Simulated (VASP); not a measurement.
# Run report: Cs₂InAgBr₆, geometry relaxation (part 1 of 2)

The run: geometry relaxation of Cs₂InAgBr₆ (10 atoms in the cell). Method and program: Kohn-Sham DFT of a periodic cell, PBEsol, VASP PAW PBE potentials, recommended, no spin polarisation (VASP 6.6.1).

The structure derives from a Materials Project entry.

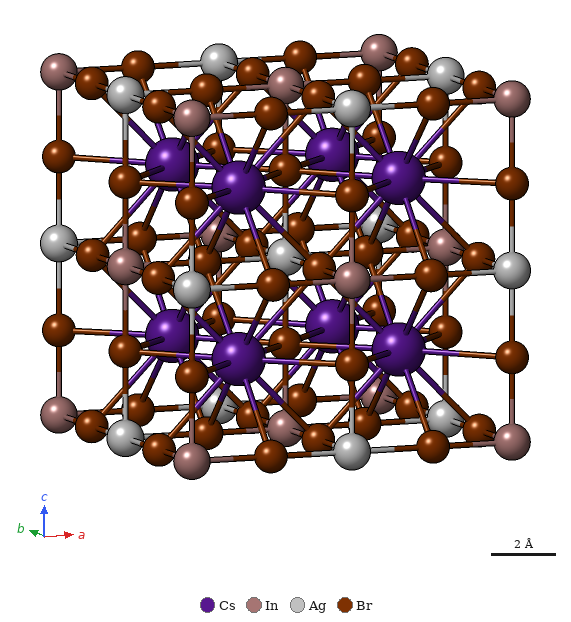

Figure 1. The structure as given in the input (ball-and-stick view of the cell 4 times as large as that of the calculation, set on its symmetry axes, seen slightly off an axis).

INCAR:
```
PREC = Accurate
ENCUT = 600
EDIFF = 1E-7
ISMEAR = 1
SIGMA = 0.1
LREAL = F
LASPH = T
NELM = 80
ALGO = Normal
ISIF = 3
LWAVE = F
LCHARG = F
GGA = PS
IBRION = 2
NSW = 90
EDIFFG = -0.005
KPAR = 4
```

KPOINTS:
```
Automatic mesh
0
Gamma
  6 6 6
```

POSCAR:
```
Cs2InAgBr6                              
1.0
   -0.0000000000      5.4564876874      5.4564876874
    5.4564876874     -0.0000000000      5.4564876874
    5.4564876874      5.4564876874     -0.0000000000
  Cs              In              Ag              Br            
     2     1     1     6
Direct
     0.7500000000000000    0.7500000000000000    0.7500000000000000
     0.2500000000000000    0.2500000000000000    0.2500000000000000
     0.0000000000000000    0.0000000000000000    0.0000000000000000
     0.5000000000000000    0.5000000000000000    0.5000000000000000
     0.7532579777278361    0.2467420222721639    0.2467420222721639
     0.2467420222721639    0.2467420222721639    0.7532579777278361
     0.2467420222721639    0.7532579777278361    0.7532579777278361
     0.2467420222721639    0.7532579777278361    0.2467420222721639
     0.7532579777278361    0.2467420222721639    0.7532579777278361
     0.7532579777278361    0.7532579777278361    0.2467420222721639
```

Run on 4 threads of Intel Xeon (Granite Rapids), 120 GiB of memory available, shared host.

Launched with:
```bash
cat potpaw_PBE.64/Cs_sv/POTCAR potpaw_PBE.64/In_d/POTCAR potpaw_PBE.64/Ag/POTCAR potpaw_PBE.64/Br/POTCAR > POTCAR
mpirun -np 4 vasp_std > vasp.out
```

OSZICAR:
```
N       E                     dE             d eps       ncg     rms          rms(c)
DAV:   1     0.769910417471E+03    0.76991E+03   -0.38425E+04  1600   0.169E+03
DAV:   2     0.714822840944E+02   -0.69843E+03   -0.67565E+03  1922   0.346E+02
DAV:   3    -0.272445349229E+02   -0.98727E+02   -0.97881E+02  1860   0.144E+02
DAV:   4    -0.317628325645E+02   -0.45183E+01   -0.44966E+01  1912   0.341E+01
DAV:   5    -0.319497683046E+02   -0.18694E+00   -0.18681E+00  2260   0.670E+00    0.989E+00
DAV:   6    -0.308919296597E+02    0.10578E+01   -0.29876E+00  2042   0.155E+01    0.657E+00
DAV:   7    -0.308165840863E+02    0.75346E-01   -0.11137E+00  2264   0.708E+00    0.288E+00
DAV:   8    -0.308194173124E+02   -0.28332E-02   -0.11556E-01  1928   0.148E+00    0.752E-01
DAV:   9    -0.308192679334E+02    0.14938E-03   -0.93853E-03  2296   0.666E-01    0.244E-01
DAV:  10    -0.308197397404E+02   -0.47181E-03   -0.14687E-03  2380   0.281E-01    0.758E-02
DAV:  11    -0.308197743356E+02   -0.34595E-04   -0.16856E-04  2230   0.109E-01    0.406E-02
DAV:  12    -0.308198190593E+02   -0.44724E-04   -0.75342E-05  2046   0.549E-02    0.775E-03
DAV:  13    -0.308198187548E+02    0.30448E-06   -0.26055E-06  2412   0.138E-02    0.453E-03
DAV:  14    -0.308198188301E+02   -0.75287E-07   -0.11707E-06  2026   0.548E-03    0.140E-03
DAV:  15    -0.308198188145E+02    0.15546E-07   -0.45783E-08  1216   0.107E-03
   1 F= -.30819819E+02 E0= -.30819854E+02  d E =-.308198E+02
       N       E                     dE             d eps       ncg     rms          rms(c)
DAV:   1    -0.308206210643E+02   -0.80223E-03   -0.17464E-02  1944   0.101E+00    0.169E-01
DAV:   2    -0.308199911372E+02    0.62993E-03   -0.15549E-03  1900   0.376E-01    0.616E-02
DAV:   3    -0.308198865735E+02    0.10456E-03   -0.31207E-04  2120   0.128E-01    0.310E-02
DAV:   4    -0.308198730713E+02    0.13502E-04   -0.33615E-05  2362   0.532E-02    0.132E-02
DAV:   5    -0.308198706265E+02    0.24448E-05   -0.10644E-05  2010   0.277E-02    0.849E-03
DAV:   6    -0.308198694632E+02    0.11633E-05   -0.12229E-06  1872   0.871E-03    0.233E-03
DAV:   7    -0.308198695756E+02   -0.11233E-06   -0.28552E-07  1504   0.472E-03    0.936E-04
DAV:   8    -0.308198695416E+02    0.33976E-07   -0.67028E-08  1006   0.165E-03
   2 F= -.30819870E+02 E0= -.30819907E+02  d E =-.507270E-04
```

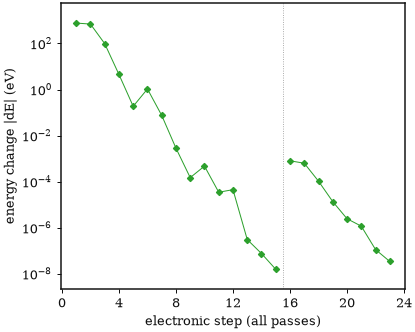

Figure 2. Convergence of the self-consistent field: energy change |dE| against the electronic step. Each stretch between dotted lines is the SCF of one geometry step of a relaxation. The 2 ionic steps take 8 to 15 electronic steps each. The density is held fixed in the first few steps, and dE rises again when its update begins.

Parts of OUTCAR:
```
PREC = Accurate
   ENCUT = 600
   EDIFF = 1E-7
   ISMEAR = 1
   LREAL = F
   LASPH = T
   NELM = 80
   ISIF = 3
   GGA = PS
   IBRION = 2
   NSW = 90
   EDIFFG = -0.005

 ion  position               nearest neighbor table
   1  0.750  0.750  0.750-
   2  0.250  0.250  0.250-
   3  0.000  0.000  0.000-   5 2.69   6 2.69   7 2.69   8 2.69   9 2.69  10 2.69
   4  0.500  0.500  0.500-   5 2.76   6 2.76   7 2.76   8 2.76   9 2.76  10 2.76
   5  0.753  0.247  0.247-   3 2.69   4 2.76
   6  0.247  0.247  0.753-   3 2.69   4 2.76
   7  0.247  0.753  0.753-   3 2.69   4 2.76
   8  0.247  0.753  0.247-   3 2.69   4 2.76
   9  0.753  0.247  0.753-   3 2.69   4 2.76
  10  0.753  0.753  0.247-   3 2.69   4 2.76

  LATTYP: Found a face centered cubic cell.
 ALAT       =    10.9129753748

  Lattice vectors:

 A1 = (   0.0000000000,   5.4564876874,   5.4564876874)
 A2 = (   5.4564876874,   0.0000000000,   5.4564876874)
 A3 = (   5.4564876874,   5.4564876874,   0.0000000000)

Analysis of symmetry for initial positions (statically):
=====================================================================
 Subroutine PRICEL returns:
 Original cell was already a primitive cell.

 Routine SETGRP: Setting up the symmetry group for a
 face centered cubic supercell.

 Subroutine GETGRP returns: Found 48 space group operations
 (whereof 48 operations were pure point group operations)
 out of a pool of 48 trial point group operations.

The static configuration has the point symmetry O_h .

Analysis of symmetry for dynamics (positions and initial velocities):
=====================================================================
 Subroutine PRICEL returns:
 Original cell was already a primitive cell.

 Routine SETGRP: Setting up the symmetry group for a
 face centered cubic supercell.

 Subroutine GETGRP returns: Found 48 space group operations
 (whereof 48 operations were pure point group operations)
 out of a pool of 48 trial point group operations.

The dynamic configuration has the point symmetry O_h .

 Subroutine INISYM returns: Found 48 space group operations
 (whereof 48 operations are pure point group operations),
 and found     1 'primitive' translations

----------------------------------------------------------------------------------------

                                     Primitive cell

  volume of cell :     324.9148

  direct lattice vectors                    reciprocal lattice vectors
     0.000000000  5.456487687  5.456487687    -0.091634038  0.091634038  0.091634038
     5.456487687  0.000000000  5.456487687     0.091634038 -0.091634038  0.091634038
     5.456487687  5.456487687  0.000000000     0.091634038  0.091634038 -0.091634038

  length of vectors
     7.716638890  7.716638890  7.716638890     0.158714809  0.158714809  0.158714809

  position of ions in fractional coordinates (direct lattice)
     0.750000000  0.750000000  0.750000000
     0.250000000  0.250000000  0.250000000
     0.000000000  0.000000000  0.000000000
     0.500000000  0.500000000  0.500000000
     0.753257978  0.246742022  0.246742022
     0.246742022  0.246742022  0.753257978
     0.246742022  0.753257978  0.753257978
     0.246742022  0.753257978  0.246742022
     0.753257978  0.246742022  0.753257978
     0.753257978  0.753257978  0.246742022

  ion indices of the primitive-cell ions
   primitive index   ion index
                 1           1
                 2           2
                 3           3
                 4           4
                 5           5
                 6           6
                 7           7
                 8           8
                 9           9
                10          10

----------------------------------------------------------------------------------------

 KPOINTS: Automatic mesh

Automatic generation of k-mesh.
 Grid dimensions read from file:
 generate k-points for:    6    6    6

 Generating k-lattice:

  Cartesian coordinates                     Fractional coordinates (reciprocal lattice)
    -0.015272340  0.015272340  0.015272340     0.166666667  0.000000000  0.000000000
     0.015272340 -0.015272340  0.015272340     0.000000000  0.166666667  0.000000000
     0.015272340  0.015272340 -0.015272340     0.000000000  0.000000000  0.166666667

  Length of vectors
     0.026452468  0.026452468  0.026452468

  Shift w.r.t. Gamma in fractional coordinates (k-lattice)
     0.000000000  0.000000000  0.000000000

 Subroutine IBZKPT returns following result:
 ===========================================

 Found     16 irreducible k-points:

 Following reciprocal coordinates:
            Coordinates               Weight
  0.000000  0.000000  0.000000      1.000000
  0.166667  0.000000  0.000000      8.000000
  0.333333  0.000000  0.000000      8.000000
  0.500000  0.000000  0.000000      4.000000
  0.166667  0.166667  0.000000      6.000000
  0.333333  0.166667  0.000000     24.000000
  0.500000  0.166667  0.000000     24.000000
 -0.333333  0.166667  0.000000     24.000000
 -0.166667  0.166667  0.000000     12.000000
  0.333333  0.333333  0.000000      6.000000
  0.500000  0.333333  0.000000     24.000000
 -0.333333  0.333333  0.000000     12.000000
  0.500000  0.500000  0.000000      3.000000
  0.500000  0.333333  0.166667     24.000000
 -0.333333  0.333333  0.166667     24.000000
 -0.333333  0.500000  0.166667     12.000000
   k-points           NKPTS =     16   k-points in BZ     NKDIM =     16   number of bands    NBANDS=     50
   number of dos      NEDOS =    301   number of ions     NIONS =     10
   total plane-waves  NPLWV = 262144
   dimension x,y,z NGX =    64 NGY =   64 NGZ =   64
   dimension x,y,z NGXF=   128 NGYF=  128 NGZF=  128
   ions per type =               2   1   1   6
   NGX,Y,Z   is equivalent  to a cutoff of  13.79, 13.79, 13.79 a.u.
   NGXF,Y,Z  is equivalent  to a cutoff of  27.58, 27.58, 27.58 a.u.
 SYSTEM =  unknown system
   PREC   = accura    normal or accurate (medium, high low for compatibility)
   ISTART =      0    job   : 0-new  1-cont  2-samecut
   ICHARG =      2    charge: 1-file 2-atom 10-const
   ISPIN  =      1    spin polarized calculation?
   LNONCOLLINEAR =      F non collinear calculations
   LSORBIT =      F    spin-orbit coupling
   LASPH  =      T    aspherical Exc in radial PAW
   ENCUT  =  600.0 eV  44.10 Ry    6.64 a.u.  15.41 15.41 15.41*2*pi/ulx,y,z
   NELM   =     80;   NELMIN=  2; NELMDL= -5     # of ELM steps
   EDIFF  = 0.1E-06   stopping-criterion for ELM
   LREAL  =      F    real-space projection
   EDIFFG = -.5E-02   stopping-criterion for IOM
   NSW    =     90    number of steps for IOM
   IBRION =      2    ionic relax: 0-MD 1-quasi-New 2-CG
   NFREE  =      1    steps in history (QN), initial steepest desc. (CG)
   ISIF   =      3    stress and relaxation
   ISYM   =      2    0-nonsym 1-usesym 2-fastsym
   POTIM  = 0.5000    time-step for ionic-motion
   TEBEG  =    0.0;   TEEND  =   0.0 temperature during run
   PSTRESS=    0.0 pullay stress
   NELECT =      84.0000    total number of electrons
   NUPDOWN=      -1.0000    fix difference up-down
   EMIN   =  10.00;   EMAX   =-10.00  energy-range for DOS
   EFERMI =   0.00;   METHOD = LEGACY
   ISMEAR =     1;   SIGMA  =   0.10  broadening in eV -4-tet -1-fermi 0-gaus
   EFERMI_NEDOS =   21; number of points for ismear=-14 and -15
   IALGO  =     38    algorithm
   IMIX   =      4    mixing-type and parameters
     AMIX     =   0.40;   BMIX     =  1.00
     AMIX_MAG =   1.60;   BMIX_MAG =  1.00
  volume/ion in A,a.u.               =      32.49       219.26
  Fermi-wavevector in a.u.,A,eV,Ry     =   1.042905  1.970805 14.798388  1.087651
  Thomas-Fermi vector in A             =   2.177591
   LORBIT       =      0    0 simple, 1 ext, 2 COOP (PROOUT), +10 PAW based schemes
   GGA     = PS    functional components
   LHFCALC =     F    Hartree Fock is set to
   AEXX    =    0.0000 exact exchange contribution
   IVDW    =     0    specifies the selected vdW correction
   LEPSILON=     F    determine dielectric tensor
   LRPA    =     F    only Hartree local field effects (RPA)
 conjugate gradient relaxation of ions
 non-spin polarized calculation
 Methfessel and Paxton  Order N= 1 SIGMA  =   0.10
  energy-cutoff  :      600.00
  volume of cell :      324.91
 maximum number of plane-waves:     10969
 NGX is ok and might be reduce to    64
   NGX = 31   NGY = 31   NGZ = 31

--------------------------------------- Ionic step        1  -------------------------------------------

 number of electron      83.9999993 magnetization

 Free energy of the ion-electron system (eV)
  ---------------------------------------------------
  ext. energy  EPLUGINS =         0.00000000
  ---------------------------------------------------
  free energy    TOTEN  =       -30.81981881 eV

  energy without entropy =      -30.81992446  energy(sigma->0) =      -30.81985403

------------------------ aborting loop because EDIFF is reached ----------------------------------------

  FORCE on cell =-STRESS in cart. coord.  units (eV):
  Direction    XX          YY          ZZ          XY          YZ          ZX
  --------------------------------------------------------------------------------------
  -------------------------------------------------------------------------------------
  Total        0.0777899      0.0777899      0.0777899     -0.0000000      0.0000000     -0.0000000
  in kB        0.3835872      0.3835872      0.3835872     -0.0000000      0.0000000     -0.0000000
  external PRESSURE =       0.3835872 kB  Pullay stress =       0.0000000 kB

 VOLUME and BASIS-vectors are now :
 -----------------------------------------------------------------------------
  energy-cutoff  :      600.00
  volume of cell :      324.91
      direct lattice vectors                 reciprocal lattice vectors
     0.000000000  5.456487687  5.456487687    -0.091634038  0.091634038  0.091634038
     5.456487687  0.000000000  5.456487687     0.091634038 -0.091634038  0.091634038
     5.456487687  5.456487687  0.000000000     0.091634038  0.091634038 -0.091634038

 POSITION                                       TOTAL-FORCE (eV/Angst)
 -----------------------------------------------------------------------------------
      8.18473      8.18473      8.18473         0.000000     -0.000000     -0.000000
      2.72824      2.72824      2.72824         0.000000      0.000000      0.000000
      0.00000      0.00000      0.00000         0.000000      0.000000      0.000000
      5.45649      5.45649      5.45649         0.000000      0.000000      0.000000
      2.69269      5.45649      5.45649         0.004828      0.000000      0.000000
      5.45649      5.45649      2.69269         0.000000      0.000000      0.004828
      8.22029      5.45649      5.45649        -0.004828      0.000000      0.000000
      5.45649      2.69269      5.45649         0.000000      0.004828      0.000000
      5.45649      8.22029      5.45649         0.000000     -0.004828      0.000000
      5.45649      5.45649      8.22029         0.000000      0.000000     -0.004828
 -----------------------------------------------------------------------------------
    total drift:                                0.000000      0.000000     -0.000000

  FREE ENERGIE OF THE ION-ELECTRON SYSTEM (eV)
  ---------------------------------------------------
  free  energy   TOTEN  =       -30.8198188145 eV

  energy  without entropy=      -30.8199244586  energy(sigma->0) =      -30.81985403

--------------------------------------- Ionic step        2  -------------------------------------------

 number of electron      83.9999993 magnetization
```

The PBEsol cell relaxation behind this (10 atoms in its input) took 2.4 min on 4 MPI ranks of Intel Xeon 6975P-C (Granite Rapids). The machine was shared with other jobs, which can slow a run.
